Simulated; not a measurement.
# Run report: Sn, optical-spectrum calculation

- system: Sn (1 atom in the cell)
- method: DFT PBE, scalar-relativistic, plane waves, PAW, no spin polarisation

The structure derives from an entry of the Crystallography Open Database. It belongs to a series of runs on one base structure; here: independent-particle dielectric function. Figures and captions count atoms from 1; the log counts them from 0 in places.

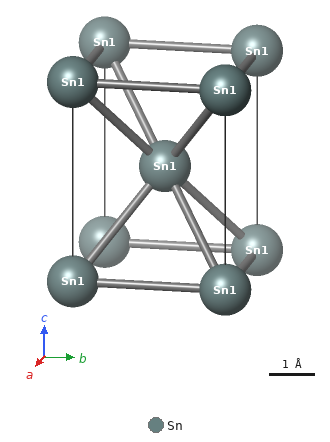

*The structure (ball-and-stick view of the cell 2 times as large as that of the calculation, set on its symmetry axes, seen slightly off an axis; atoms are numbered from 1 in the order of the input).*

Near neighbours in the crystal (not all of them lie inside the picture): Sn has 12 Sn at 3.38 to 3.48 Å.

### Input file
```yaml
crystal:
  lattice:
    - [-1.7417744183, 1.7417744183, 2.3106818752]
    - [1.7417744183, -1.7417744183, 2.3106818752]
    - [1.7417744183, 1.7417744183, -2.3106818752]
  atoms:
    - { symbol: Sn, position: [0.0, 0.0, 0.0] }
basis:
  ecutwfc: 420
kpoints:
  mp_grid: { grid: [20, 20, 20] }
hamiltonian:
  xc: pbe
scf:
  occupations: { method: fermi_dirac, width: 0.15 }
  n_extra_bands: 12
output:
  eigenvalues: true
  optics: { e_range: [0, 14], sigma: 0.1, nscf_kmesh: { grid: [28, 28, 28] } }
checkpoint:
  read: start.run
  write: ck
  compress: false
  write_wavefunctions: false
  write_every: 100000
```

Launched with:
```bash
dft run input.yaml --threads 1 --pin off --max-ram 3072MiB --backend cpu --events-out ev --progress --plain --runs-dir out
```

### What the program printed
```
Warning: checkpoint.read: basis.xc_grid differs: saved 2, current 1 (points along each axis for each point of the dense box; where the key is left out runs that use forces, runs that use the stress, dielectric runs by a finite field, finite-displacement phonons, runs of phonons.displacement_patterns under a GGA or a meta-GGA, phonons by method: dfpt, dielectric runs by the response, runs on support functions, runs on PAW files under a meta-GGA or a hybrid on one, runs at kind: all_electron or under a hybrid on a GGA, runs under a text's formulas of a gradient, and runs on PAW files that evaluate rPW86 or Becke's exchange or LYP's correlation can take a finer level, which can go by the root key accuracy; a number is taken as typed: the saved number, typed, holds this deck to the state's level, where the deck is accepted there); the SCF iterates at this deck's level from the saved density; a trajectory continued from that state goes on on another energy surface; basis.xc_grid: 2, typed and accepted, keeps it on the saved one
scf.n_extra_bands = 12 over 7 filled bands (N_el = 14.0): the run solves 19 bands
Engine: dft, x86_64-unknown-linux-gnu
Pseudopotentials: kind: paw
Pseudopotential: Sn, paw, valence charge 14, recommended cutoff 420 eV (normal), Sn.paw
Functional definition: PBE
  parameter kappa = 0.804
  parameter beta = 0.06672455060314922
  exchange = pbe_x(kappa = kappa, mu = beta*pi^2/3)
  correlation = pbe_c(beta = beta)
Crystal: 1 atoms, lattice volume = 28.040 Å³
Basis set: ecut = 420 eV, 535 PW (Γ)
Bands: 19, of which v1, the nominal top of the filled ones, is band 7 counted from 1 (6 counted from 0)
Symmetry: 16 space group operations
Space group: I4/mmm (ITA 139), of the structure as read, at distance tolerance 3.0e-5 Å
k-points: 641 of 8000
Non-local potential: Sn, projectors of the file, l = 0: 2, l = 1: 2, l = 2: 2, l = 3: 2
PAW form: soft (Blöchl's): semilocal exchange-correlation on the pseudo side does not see the compensation charge
PAW one-centre angular grid: Sn, 590 points (default); XC on 64 Gauss nodes
Initial density: read from a saved state, or passed on in memory by an earlier SCF of this step, an earlier step, the calling program or the single point that the run made first
Initial wavefunctions: pseudopotential atomic-orbital guess
Functional: x = pbe(κ = 0.804, μ = 0.2195149727645171), c = pbe(β = 0.06672455060314922)
iter 1 solved again at ethr=2.64e-8 eV; its pass at ethr=3.10e-3 eV (dr2=3.70e-6 eV) is discarded
SCF iter   1: F=—  HF=-6024.171079 eV  |F-HF|=—  |Δ(HF+E_count)|=         —  Δρ=1.19e-7  dr2=1.50e-12  ethr=2.64e-8  ⟨swp⟩=2.8  Hψ=93333  notcnv=0
eigensolver tolerance schedule: the retry pair's looser diagonalisation over-reported the residual by 2470217.21 of it (diagonalisation noise at an unbounded share of the residual, at the tolerance the schedule requests for it); recorded, not acted on — ethr = c·dr2/N_el stays at c = 1.0e-1
preconditioner: auto → none  [metal: Δε(μ)=0.001 eV  Ē_g=31.752 eV  σ=0.150 eV  W_gap=0.00  n_scr=8 (ndim 8)  ℏωp=26.2 eV  f_vac=0.000  D(μ)=0.54/eV (n_scr^D=0)]
SCF iter   2: F=—  HF=-6024.171079 eV  |F-HF|=—  |Δ(HF+E_count)|=   1.46e-7  Δρ=7.32e-8  dr2=7.57e-13  ethr=1.00e-12  ⟨swp⟩=7.6  Hψ=48596  notcnv=0
SCF iter   3: F=-6024.171079 eV  HF=-6024.171079 eV  |F-HF|=2.73e-12  |Δ(HF+E_count)|=  3.64e-12  Δρ=3.95e-8  dr2=1.92e-13  ethr=1.00e-12  ⟨swp⟩=1.0  Hψ=27053  notcnv=0
SCF 1 converged in 3 iterations: F = -6024.171079 eV  dr2 = 1.92e-13
  greatest PAW one-centre occupation: 0.991 electrons in one spin orbital (limit 2), on the Sn atom at site 0 (counted from 0), in its partial waves of l = 2
NSCF: frozen V_eff on 1639 k-points
Optics k sum: 0 of 1639 k-points
Optics k sum: 82 of 1639 k-points
Optics k sum: 164 of 1639 k-points
Optics k sum: 246 of 1639 k-points
Optics k sum: 328 of 1639 k-points
Optics k sum: 410 of 1639 k-points
Optics k sum: 492 of 1639 k-points
Optics k sum: 574 of 1639 k-points
Optics k sum: 656 of 1639 k-points
Optics k sum: 738 of 1639 k-points
Optics k sum: 820 of 1639 k-points
Optics k sum: 902 of 1639 k-points
Optics k sum: 984 of 1639 k-points
Optics k sum: 1066 of 1639 k-points
Optics k sum: 1148 of 1639 k-points
Optics k sum: 1230 of 1639 k-points
Optics k sum: 1312 of 1639 k-points
Optics k sum: 1394 of 1639 k-points
Optics k sum: 1476 of 1639 k-points
Optics k sum: 1558 of 1639 k-points
Optics k sum: 1639 of 1639 k-points
Optics k sum: 0 of 1639 k-points
Optics k sum: 82 of 1639 k-points
Optics k sum: 164 of 1639 k-points
Optics k sum: 246 of 1639 k-points
Optics k sum: 328 of 1639 k-points
Optics k sum: 410 of 1639 k-points
Optics k sum: 492 of 1639 k-points
Optics k sum: 574 of 1639 k-points
Optics k sum: 656 of 1639 k-points
Optics k sum: 738 of 1639 k-points
Optics k sum: 820 of 1639 k-points
Optics k sum: 902 of 1639 k-points
Optics k sum: 984 of 1639 k-points
Optics k sum: 1066 of 1639 k-points
Optics k sum: 1148 of 1639 k-points
Optics k sum: 1230 of 1639 k-points
Optics k sum: 1312 of 1639 k-points
Optics k sum: 1394 of 1639 k-points
Optics k sum: 1476 of 1639 k-points
Optics k sum: 1558 of 1639 k-points
Optics k sum: 1639 of 1639 k-points
Optics k sum: 0 of 1639 k-points
Optics k sum: 82 of 1639 k-points
Optics k sum: 164 of 1639 k-points
Optics k sum: 246 of 1639 k-points
Optics k sum: 328 of 1639 k-points
Optics k sum: 410 of 1639 k-points
Optics k sum: 492 of 1639 k-points
Optics k sum: 574 of 1639 k-points
Optics k sum: 656 of 1639 k-points
Optics k sum: 738 of 1639 k-points
Optics k sum: 820 of 1639 k-points
Optics k sum: 902 of 1639 k-points
Optics k sum: 984 of 1639 k-points
Optics k sum: 1066 of 1639 k-points
Optics k sum: 1148 of 1639 k-points
Optics k sum: 1230 of 1639 k-points
Optics k sum: 1312 of 1639 k-points
Optics k sum: 1394 of 1639 k-points
Optics k sum: 1476 of 1639 k-points
Optics k sum: 1558 of 1639 k-points
Optics k sum: 1639 of 1639 k-points
SCF converged after 3 iterations
Free energy (F): -6024.171079 eV
Harris-Foulkes:  -6024.171079 eV  (|F-HF|=2.73e-12)
Internal energy: -6024.130840 eV  (E = F + TS)
E sigma→0 (E₀):  -6024.150959 eV
Entropy (-TS):   -0.040239 eV (-40.239 meV/atom)
Fermi energy:    10.479441 eV
--- Per-component energies (eV) ---
  E_band       = -86.652913
  E_kinetic    = 185.599340
  E_local      = -845.217829  (includes V_loc(G=0)·N_el)
  E_nonlocal   = -32.779410
  E_hartree    = 527.114027
  E_xc         = -382.833330
  E_vxc        = -96.192684  (∫ρ·V_xc dr)
  E_paw        = -4134.468856  (= ΣΔE_a)
  E_vpaw       = -352.290368  (= ΣTr[D̂ρ^β])
  E_aug_tail   = -0.000000  (compensation charges beyond the density's cutoff)
  E_ewald      = -1341.544782
  E_smearing   = -0.040239  (= −TS)
  E_closure    = 0.000000  (closes the sum)
  Σ components = -6024.171079   (vs F -6024.171079, Δ=0.00e0)
--- Band table (eV; the first three rows and the last of 641) ---
  k-point 0: bands = ["-11.1080", "-11.1080", "-11.0732", "-11.0483", "-11.0079", "-0.4564", "17.8366", "17.9537", "17.9537", "21.0691", "22.0202", "22.0202", "22.3083", "23.9133", "25.2380", "25.2380", "27.0337", "28.0378", "28.3059"]
  k-point 1: bands = ["-11.1097", "-11.1037", "-11.0705", "-11.0489", "-11.0077", "-0.3923", "17.5028", "17.6522", "17.6707", "20.4492", "22.4489", "22.6941", "22.7511", "23.6735", "24.6242", "25.3220", "27.5187", "28.1091", "29.0938"]
  k-point 2: bands = ["-11.1148", "-11.0911", "-11.0625", "-11.0513", "-11.0066", "-0.2000", "16.7578", "16.9389", "16.9635", "19.6185", "22.0328", "23.4781", "23.6224", "23.9175", "25.4359", "25.5922", "27.7461", "28.3272", "30.5487"]
  k-point 640: bands = ["-11.1654", "-11.1224", "-10.9651", "-10.9338", "-10.9338", "6.1314", "7.3501", "11.9559", "11.9559", "15.1847", "15.7570", "29.5680", "31.4739", "31.4739", "31.6229", "33.9855", "34.0596", "34.0596", "36.4161"]
```

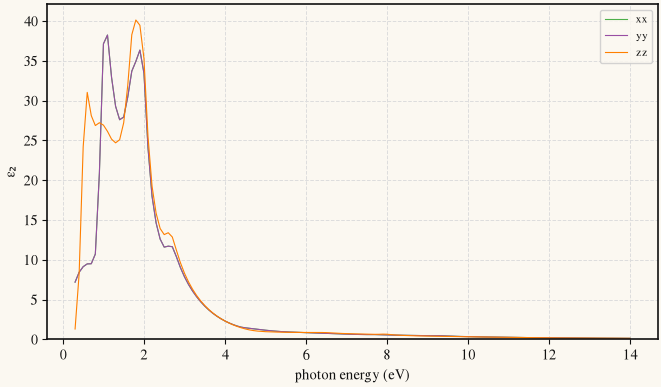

*Imaginary part of the dielectric function from interband transitions of independent particles.*

Its largest value, about 37 on average over the axes, is at 1.9 eV.

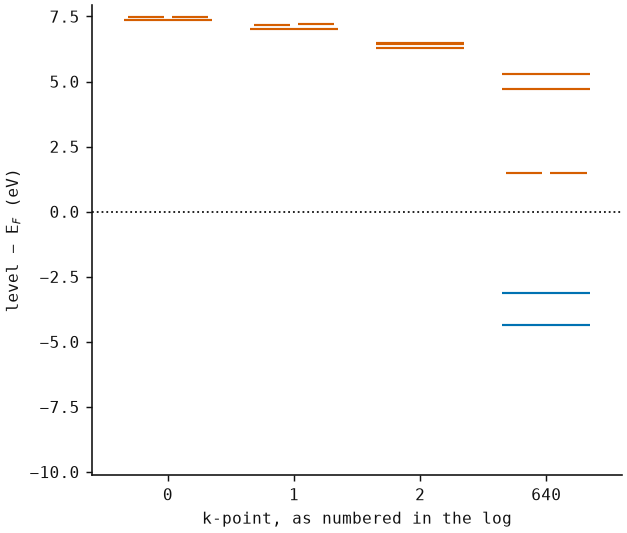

*Kohn–Sham levels near the Fermi level (dotted) at the few k-points that the log prints; levels within 0.02 eV of each other stand side by side.*

The system is metallic on the full mesh.

### Key numbers

```json
{"quantity": "outcome", "value": "converged"}
{"quantity": "space group (tolerance 0.01 Å)", "value": "I4/mmm (139)"}
{"quantity": "electrons treated", "value": "14"}
{"quantity": "free energy", "value": "−6024.1711 eV"}
{"quantity": "Fermi energy", "value": "10.479 eV"}
{"quantity": "gap on the k-point mesh", "value": "none (metallic)"}
{"quantity": "hardware", "value": "1 thread of Intel Xeon @ 2.50GHz (Skylake/Cascade Lake), 32 GiB of memory available, shared host"}
{"quantity": "wall time", "value": "3.7 min"}
{"quantity": "peak memory", "value": "2 GiB"}
```

### Notes

Results for this metal are sensitive to the k-point mesh. Warnings of the run: the optical spectrum is taken on partly filled bands.
